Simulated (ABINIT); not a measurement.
# A GW run on LiTaO3 (R3c) in ABINIT, with inputs changed, part 2 of 2

A base run on LiTaO3 (R3c), then changed inputs.

ABINIT 10.8.3; LDA and many-body steps on it, plane waves. Known limits of the many-body steps: not at the basis limit; no spin-orbit coupling; coarse k mesh.

So far. Step 3 (Base): The gap on the mesh goes from 3.82 eV to 6.14 eV, a correction of +2.32 eV. Step 6 (No symmetry in the self-energy): Against G0W0 in ABINIT (2×2×2 mesh, 69 bands, screening to 87.1 eV, Godby-Needs plasmon pole), the gap moves by −0.001 eV.

### 7. Smaller part of the screening matrix

Level of this step: G0W0 on LDA, plane waves, norm-conserving pseudopotentials (ABINIT).

File run.abi:

```
acell 3*1.0 Angstrom
rprim 
  2.576999999999 1.487831643701 4.594333333300
  -2.576999999999 1.487831643701 4.594333333300
  -0.000000000000 -2.975663287402 4.594333333300
ntypat 3
znucl 3 73 8
natom 10
typat 1 1 2 2 3 3 3 3 3 3
xred 
  0.280800000000 0.280800000000 0.280800000000
  0.780800000000 0.780800000000 0.780800000000
  0.000900000000 0.000900000000 0.000900000000
  0.500900000000 0.500900000000 0.500900000000
  0.119270000000 0.363700000000 0.726430000000
  0.726430000000 0.119270000000 0.363700000000
  0.363700000000 0.726430000000 0.119270000000
  0.226430000000 0.863700000000 0.619270000000
  0.863700000000 0.619270000000 0.226430000000
  0.619270000000 0.226430000000 0.863700000000
pp_dirpath "pseudos"
pseudos "Li.upf, Ta.upf, O.upf"
ecut 36
ngkpt 2 2 2
nshiftk 1
shiftk 0 0 0
kptopt 1
chksymbreak 0
istwfk *1
occopt 1
irdwfk 1
optdriver 4
nband 69
gwcalctyp 0
ecutsigx 36
symsigma 1
nkptgw 1
kptgw 
  0.0000000000 0.0000000000 0.0000000000
bdgw 
  33 36
ecuteps 1.6
irdscr 1
ppmodel 1
indata_prefix "in"
outdata_prefix "out"
tmpdata_prefix "tmp"
```

Started as:

```sh
> OMP_NUM_THREADS=1 mpirun -n 4 abinit run.abi > log
```

Log:

```text
.Version 10.8.3 of ABINIT. v10.8.2 released Aug 2026.

 Symmetries : space group R3 c (#161); Bravais hR (rhombohedral)
[... echo of the input left out ...]
== DATASET  1 ==================================================================
-   mpi_nproc: 4, omp_nthreads: 1 (-1 if OMP is not activated)

--- !DatasetInfo
iteration_state: {dtset: 1, }
dimensions: {natom: 10, nkpt: 4, mband: 69, nsppol: 1, nspinor: 1, nspden: 1, mpw: 7372, }
cutoff_energies: {ecut:  36.0, pawecutdg:  -1.0, }
electrons: {nelect:   6.80000000E+01, charge:   0.00000000E+00, occopt:   1.00000000E+00, tsmear:   1.00000000E-02, }

 SIGMA: Calculation of the GW corrections

 Based on a program developped by R.W. Godby, V. Olevano, G. Onida, and L. Reining.
 Incorporated in ABINIT by V. Olevano, G.-M. Rignanese, and M. Torrent.
.Using double precision arithmetic ; gwpc =  8

[... cell and pseudopotentials left out ...]
--------------------------------------------------------------------------------

 ==== K-mesh for the wavefunctions ====
 Number of points in the irreducible wedge :     4
[... list of points left out ...]
 Together with  6 symmetry operations and time-reversal symmetry
 yields     8 points in the full Brillouin Zone.

 ==== Q-mesh for screening function ====
 Number of points in the irreducible wedge :     4
[... list of points left out ...]
 Together with  6 symmetry operations and time-reversal symmetry
 yields     8 points in the full Brillouin Zone.

 vcoul_init : cutoff-mode = AUXILIARY_FUNCTION
 q-points for optical limit:   1
     1)      0.000010    0.000020    0.000030
 setmesh: FFT mesh size selected  =    60x   60x   60
          total number of points  =       216000

 Number of electrons calculated from density =   68.0000; Expected =   68.0000
[...]
number of k-points in IBZ                           4
 number of q-points in IBZ                           4
 number of symmetry operations                       6
 number of k-points in BZ                            8
 number of q-points in BZ                            8
 number of frequencies for dSigma/dE                 9
 frequency step for dSigma/dE [eV]                0.25
 number of omega for Sigma on real axis              0
 max omega for Sigma on real axis  [eV]           0.00
 zcut for avoiding poles [eV]                     0.10

 EPSILON^-1 parameters (SCR file):
 dimension of the eps^-1 matrix on file            193
 dimension of the eps^-1 matrix used                65
 number of plane-waves for wavefunctions          7325
 number of bands                                    69
 number of q-points in IBZ                           4
 number of frequencies                               2
 number of real frequencies                          1
 number of imag frequencies                          1

 matrix elements of self-energy operator (all in [eV])

 Perturbative Calculation

--- !SelfEnergy_ee
iteration_state: {dtset: 1, }
kpoint     : [   0.000,    0.000,    0.000, ]
spin       : 1
KS_gap     :    3.817
QP_gap     :    6.574
Delta_QP_KS:    2.757
data: !SigmaeeData |
     Band     E0 <VxcDFT>   SigX SigC(E0)      Z dSigC/dE  Sig(E)    E-E0       E
       33   3.889 -19.702 -24.396   4.427   0.807  -0.239 -19.918  -0.216   3.673
       34   3.889 -19.702 -24.396   4.427   0.807  -0.239 -19.918  -0.216   3.673
       35   7.706 -15.956  -9.774  -3.153   0.839  -0.192 -13.414   2.541  10.247
       36   7.706 -15.956  -9.774  -3.153   0.839  -0.192 -13.414   2.541  10.247

== END DATASET(S) ==============================================================
================================================================================

 -outvars: echo values of variables after computation  --------
           etotal      0.0000000000E+00
            nband          69
             nkpt           4
          spgroup         161
 [... the other variables as echoed above ...]

 Calculation completed.
```

It took 3.8 s on 4 MPI ranks of Arm Neoverse V1, shared host; peak memory 0.83 GiB.

Numbers from this step:

| Item | Value |
| --- | --- |
| G0W0 gap on the points computed | 6.574 eV |
| starting gap on the mesh | 3.817 eV |
| k of the valence top | 0, 0, 0 |
| k of the conduction bottom | 0, 0, 0 |
| Z at the valence top | 0.807 |
| Z at the conduction bottom | 0.839 |
| least direct G0W0 gap on the computed points | 6.574 eV |

### 8. Point off the mesh

Edit run.abi of step 7 so:

```diff
@@ -38,6 +38,6 @@
 kptgw 
-  0.0000000000 0.0000000000 0.0000000000
+  0.137 0.291 0
 bdgw 
-  33 36
-ecuteps 1.6
+  34 35
+ecuteps 3.2
 irdscr 1
```

Log:

```text
.Version 10.8.3 of ABINIT. v10.8.2 released Aug 2026.

 Symmetries : space group R3 c (#161); Bravais hR (rhombohedral)
================================================================================
 Values of the parameters that define the memory need of the present run
     intxc =       0    ionmov =       0      iscf =       7    lmnmax =       8
     lnmax =       8     mgfft =      60  mpssoang =       4    mqgrid =    3001
     natom =      10  nloc_mem =       1    nspden =       1   nspinor =       1
    nsppol =       1      nsym =       6    n1xccc =    2501    ntypat =       3
    occopt =       1   xclevel =       1
-    mband =          69        mffmem =           1         mkmem =           1
       mpw =        7372          nfft =      216000          nkpt =           4
================================================================================
  Rough estimation (10% accuracy) of disk space for files :
================================================================================

--------------------------------------------------------------------------------
------------- Echo of variables that govern the present computation ------------
--------------------------------------------------------------------------------
 -outvars: echo values of preprocessed input variables --------
            acell      1.8897261259E+00  1.8897261259E+00  1.8897261259E+00 Bohr

             bdgw          34      35
      chksymbreak           0
             ecut      3.60000000E+01 Hartree
          ecuteps      3.20000000E+00 Hartree
         ecutsigx      3.60000000E+01 Hartree
          ecutwfn      3.60000000E+01 Hartree
-          fftalg         312
           irdscr           1
           irdwfk           1

              ixc       -1012
[...]
--- l  ekb(1:nproj) -->
[...]
pspatm: atomic psp has been read  and splines computed

- Ta Generated using ONCVPSP code by D. R. Hamann
- 73.00000  13.00000  180309                  znucl, zion, pspdat
12 -1012 3 -1 1432                            pspcod,pspxc,lmax,lloc,mmax
     nproj     2     2     2     2
  pspatm : epsatm=   21.65286212
         --- l  ekb(1:nproj) -->
[...]
pspatm: atomic psp has been read  and splines computed

- O Generated using ONCVPSP code by D. R. Hamann
-  8.00000   6.00000  201201                  znucl, zion, pspdat
12 -1012 2 -1 926                             pspcod,pspxc,lmax,lloc,mmax
     nproj     2     2     1     0
  pspatm : epsatm=    6.27558587
         --- l  ekb(1:nproj) -->
             0    6.026028    0.816167
             1   -4.798959   -1.172522
             2   -1.033686
 pspatm: atomic psp has been read  and splines computed

   5.86075303E+03                                ecore*ucvol(ha*bohr**3)
--------------------------------------------------------------------------------

 ==== K-mesh for the wavefunctions ====
 Number of points in the irreducible wedge :     4
 Reduced coordinates and weights :

     1)     0.00000000E+00  0.00000000E+00  0.00000000E+00       0.12500
     2)     5.00000000E-01  0.00000000E+00  0.00000000E+00       0.37500
     3)     5.00000000E-01  5.00000000E-01  0.00000000E+00       0.37500
     4)     5.00000000E-01  5.00000000E-01  5.00000000E-01       0.12500

 Together with  6 symmetry operations and time-reversal symmetry
 yields     8 points in the full Brillouin Zone.

--- !ERROR
message: |
    k-point [ 1.3700E-01,  2.9100E-01,  0.0000E+00]  not in the list of k points treated in the preparatory SCF run.
     Change kptgw, or shiftk of previous run.

--- !ERROR
message: |
    k-point [ 1.3700E-01,  2.9100E-01,  0.0000E+00]  not in the list of k points treated in the preparatory SCF run.
     Change kptgw, or shiftk of previous run.

--- from the log ---
k-point [ 1.3700E-01,  2.9100E-01,  0.0000E+00]  not in the list of k points treated in the preparatory SCF run.
     Change kptgw, or shiftk of previous run.
```

Wall time 2.6 s (4 MPI ranks); peak memory 0.06 GiB.

The run stopped with an error after 2.6 s.

The program's words: k-point [ 1.3700E-01,  2.9100E-01,  0.0000E+00]  not in the list of k points treated in the preparatory SCF run. Change kptgw, or shiftk of previous run.

The fault put into this input: point off the mesh.

### 9. Unknown plasmon-pole model

Edit run.abi of step 8 so:

```diff
@@ -38,8 +38,8 @@
 kptgw 
-  0.137 0.291 0
+  0.0000000000 0.0000000000 0.0000000000
 bdgw 
-  34 35
+  33 36
 ecuteps 3.2
 irdscr 1
-ppmodel 1
+ppmodel 7
 indata_prefix "in"
```

Log:

```text
.Version 10.8.3 of ABINIT. v10.8.2 released Aug 2026.

 Symmetries : space group R3 c (#161); Bravais hR (rhombohedral)
================================================================================
 Values of the parameters that define the memory need of the present run
     intxc =       0    ionmov =       0      iscf =       7    lmnmax =       8
     lnmax =       8     mgfft =      60  mpssoang =       4    mqgrid =    3001
     natom =      10  nloc_mem =       1    nspden =       1   nspinor =       1
    nsppol =       1      nsym =       6    n1xccc =    2501    ntypat =       3
    occopt =       1   xclevel =       1
-    mband =          69        mffmem =           1         mkmem =           1
       mpw =        7372          nfft =      216000          nkpt =           4
================================================================================
  Rough estimation (10% accuracy) of disk space for files :
================================================================================

--------------------------------------------------------------------------------
------------- Echo of variables that govern the present computation ------------
--------------------------------------------------------------------------------
 -outvars: echo values of preprocessed input variables --------
            acell      1.8897261259E+00  1.8897261259E+00  1.8897261259E+00 Bohr

             bdgw          33      36
      chksymbreak           0
             ecut      3.60000000E+01 Hartree
          ecuteps      3.20000000E+00 Hartree
         ecutsigx      3.60000000E+01 Hartree
          ecutwfn      3.60000000E+01 Hartree
-          fftalg         312
           irdscr           1
           irdwfk           1

              ixc       -1012
[...]
pspatm : epsatm=   21.65286212
         --- l  ekb(1:nproj) -->
[...]
pspatm: atomic psp has been read  and splines computed

- O Generated using ONCVPSP code by D. R. Hamann
-  8.00000   6.00000  201201                  znucl, zion, pspdat
12 -1012 2 -1 926                             pspcod,pspxc,lmax,lloc,mmax
     nproj     2     2     1     0
  pspatm : epsatm=    6.27558587
         --- l  ekb(1:nproj) -->
             0    6.026028    0.816167
             1   -4.798959   -1.172522
             2   -1.033686
 pspatm: atomic psp has been read  and splines computed

   5.86075303E+03                                ecore*ucvol(ha*bohr**3)
--------------------------------------------------------------------------------

 ==== K-mesh for the wavefunctions ====
 Number of points in the irreducible wedge :     4
 Reduced coordinates and weights :

     1)     0.00000000E+00  0.00000000E+00  0.00000000E+00       0.12500
     2)     5.00000000E-01  0.00000000E+00  0.00000000E+00       0.37500
     3)     5.00000000E-01  5.00000000E-01  0.00000000E+00       0.37500
[...]
Together with  6 symmetry operations and time-reversal symmetry
 yields     8 points in the full Brillouin Zone.

 ==== Q-mesh for screening function ====
 Number of points in the irreducible wedge :     4
 Reduced coordinates and weights :

[...]
3)     5.00000000E-01  5.00000000E-01  0.00000000E+00       0.37500
     4)     5.00000000E-01  5.00000000E-01  5.00000000E-01       0.12500

 Together with  6 symmetry operations and time-reversal symmetry
 yields     8 points in the full Brillouin Zone.

 vcoul_init : cutoff-mode = AUXILIARY_FUNCTION
 q-points for optical limit:   1
     1)      0.000010    0.000020    0.000030
 setmesh: FFT mesh size selected  =    60x   60x   60
          total number of points  =       216000

 Number of electrons calculated from density =   68.0000; Expected =   68.0000
 average of density, n =  0.095339
 r_s =    1.3579
 omega_plasma =   29.7845 [eV]

--- !BUG
message: |
    Wrong ppm%model: 7

--- !BUG
message: |
    Wrong ppm%model: 7

--- from the log ---
Wrong ppm%model: 7
```

The job ended after 3.1 s (4 MPI ranks; peak memory 0.83 GiB).

The run stopped with an error after 3.1 s.

The program's words: Wrong ppm%model: 7

The fault put into this input: unknown plasmon-pole model.

### 10. Side by side

Times are wall times on 4 MPI ranks of Arm Neoverse V1, shared host, good to a factor of about two. A run's time includes the screening step that it read.

```tsv
run	mesh	bands	screening cutoff (eV)	DFT gap (eV)	gap on the mesh (eV)	direct (eV)	ε∞ used	time
base	2×2×2	69	87.1	3.817	6.140	6.140	5.23	25 s
scissors in G	2×2×2	69	87.1	3.817	6.200	6.200	5.23	25 s
fewer bands in the self-energy	2×2×2	54	87.1	3.817	6.220	6.220	5.23	25 s
no symmetry in the self-energy	2×2×2	69	87.1	3.817	6.139	6.139	5.23	26 s
smaller part of the screening matrix	2×2×2	69	43.5	3.817	6.574	6.574	5.23	24 s
```

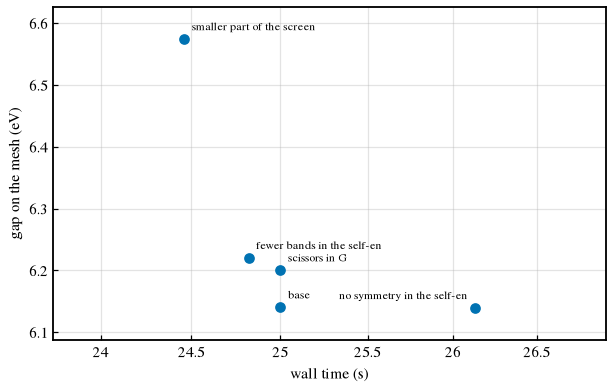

Result against wall time.

### 11. Summary of results

* base: 6.140 eV
* scissors in G: 6.200 eV
* fewer bands in the self-energy: 6.220 eV
* no symmetry in the self-energy: 6.139 eV
* smaller part of the screening matrix: 6.574 eV
* known limits: not at the basis limit; no spin-orbit coupling; coarse k mesh

Scissors in G: +0.060 eV against base (keys changed: mbpt_sciss). Fewer bands in the self-energy: +0.080 eV against base (keys changed: nband). No symmetry in the self-energy: no change against base (keys changed: symsigma). Smaller part of the screening matrix: +0.434 eV against base (keys changed: ecuteps). Bands and cutoff are finite, so the gap is not at the basis limit. The miss can reach some tenths of an eV and take either sign; the mesh is an error of its own. In the G0W0 runs levels were corrected at 1 k point alone, so a gap called «on the mesh» is the least over those, and an edge elsewhere would be missed. The 2×2×2 mesh is coarse for this cell, which bears on the long-range parts of exchange and screening. The many-body steps are scalar-relativistic: spin-orbit coupling is not in them.

[Paths, hosts, dates, memory and timing lines, banners, echoed tables and standing remarks are left out of the program output.]

[Logs are printed without paths, hosts, clocks, repeated set-up lines and the standing remarks that a program may print on its own settings, such as how far it seeks lower states.]

[Runs of the session that timed out or met a known fault of the program may be left out.]

[Hosts, paths, dates, database ids (printed as entryN), source tags and the programs' standing remarks are cut or masked in the printed files.]

[G0W0 gaps are taken among the corrected bands and points alone; a level outside them can change the order at an edge.]

[Where the unnamed code stands beside ABINIT at settings called matched, ABINIT's density can come from a denser mesh and the files from another edition; pairs whose starting gaps differed by over 0.03 eV were left out, so agreement reads better than it is.]
